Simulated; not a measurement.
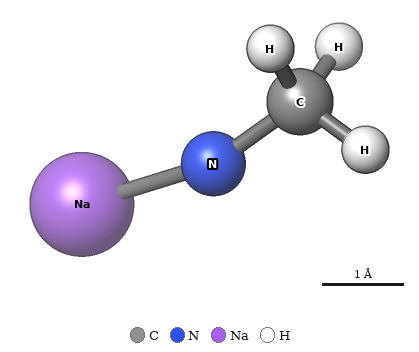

*The structure as given in the input (ball-and-stick view, seen at a tilt). Sticks mark near contacts.*

Bond lengths as drawn: C–H 1.11 Å, C–N 1.40 Å and N–Na 2.08 Å.

**Single-point calculation, with input and output: CH$_{3}$NNa**

System: CH$_{3}$NNa, multiplicity 2.
Method: UKS wB97M-V/def2-TZVPP.

The geometry comes from this level: PBE0-D4/def2-TZVP.

**The input**
```yaml
crystal:
  periodic: [false, false, false]
  atoms:
    - {symbol: C, position_ang: [-0.351485, 0.400163, -0.239575]}
    - {symbol: N, position_ang: [0.295923, -0.758457, 0.214264]}
    - {symbol: Na, position_ang: [1.648986, -1.907501, 1.290602]}
    - {symbol: H, position_ang: [-1.400779, 0.236082, -0.560757]}
    - {symbol: H, position_ang: [0.165386, 0.757782, -1.151718]}
    - {symbol: H, position_ang: [-0.358031, 1.271933, 0.447184]}
basis:
  gaussian: {orbitals: def2-TZVPP}
magnetization: {spin_polarized: true, initial_magnetization: 1}
hamiltonian: {xc: {name: wB97M-V}}
```

Run on 2 threads of Intel Xeon, 11 GiB of memory available, shared host.

Run as:
```bash
dft run in.yaml --threads 2 --pin off --events-out ev --progress --plain --max-ram 4352MiB
```

**Log**
```
Functional definition: wB97M-V
  name "wB97M-V"
  cite "Mardirossian & Head-Gordon, J. Chem. Phys. 144, 214110 (2016) doi:10.1063/1.4952647"
  cite "Becke, J. Chem. Phys. 107, 8554 (1997) doi:10.1063/1.475007"
  cite "Vydrov & Van Voorhis, J. Chem. Phys. 133, 244103 (2010) doi:10.1063/1.3521275"
  # Of w^i u^j: cxij and so on, Table III.
  parameter omega = 0.3/bohr
  parameter cx = 0.15
  parameter cx01 = 1.007
  parameter cx10 = 0.259
  parameter css00 = 0.443
  parameter css04 = -1.437
  parameter css10 = -4.535
  parameter css20 = -3.390
  parameter css43 = 4.278
  parameter cos00 = 1.000
  parameter cos10 = 1.358
  parameter cos20 = 2.924
  parameter cos21 = -8.812
  parameter cos60 = -1.390
  parameter cos61 = 9.142
  parameter b = 6.0
  parameter c = 0.01
  gx(w, u) = 1 - cx + cx01*u + cx10*w
  gss(w, u) = css00 + css04*u^4 + css10*w + css20*w^2 + css43*w^4*u^3
  gos(w, u) = cos00 + cos10*w + (cos20 + cos21*u)*w^2 + (cos60 + cos61*u)*w^6
  exchange = spin_sum(e_x_unif_sr(omega)*gx(b97_w, b97_u_x)) + cx*exact_x_sr(omega) + exact_x_lr(omega)
  correlation = spin_sum(e_c_pw_mod_same_spin*gss(b97_w, b97_u_same))
      + integral(e_c_pw_mod_opposite_spin*gos(b97_w_opposite, b97_u_opposite)) + vv10(b, c)
789 factors; their error is unknown
257 factors; integrals over basis functions are off by at most 2.5e-5 eV
mean field evaluation 1: about -6982.8216 eV, gradient 3.6e1 eV
mean field evaluation 2: about -6952.7642 eV, gradient 6.7e1 eV
mean field evaluation 4: about -6988.8142 eV, gradient 4.7e0 eV
mean field evaluation 8: about -6988.9723 eV, gradient 2.3e-1 eV
mean field evaluation 16: about -6988.9812 eV, gradient 3.6e-3 eV
mean field evaluation 32: about -6988.9812 eV, gradient 1.9e-4 eV
mean field -6988.98122406 eV, -256.8403226825 hartree, gradient 2.7e-6 eV, S^2 0.758518; 4 other end points of the search recorded, 0 dependent functions left out
reference -6988.98128491 eV, -256.8403249187 hartree; 14, 13 occupied and 122, 123 virtual orbitals, 789 factors
Total energy: -6988.98128491 eV, -256.8403249187 hartree
```

**Summary**

| quantity | value |
| --- | --- |
| outcome | converged |
| total energy | −6988.9813 eV |
| ⟨S²⟩ | 0.759 |
| SCF solution under orbital rotations | stable |
| wall time | 18 s (CPU time 34 s) |
| peak memory | 0.55 GiB |
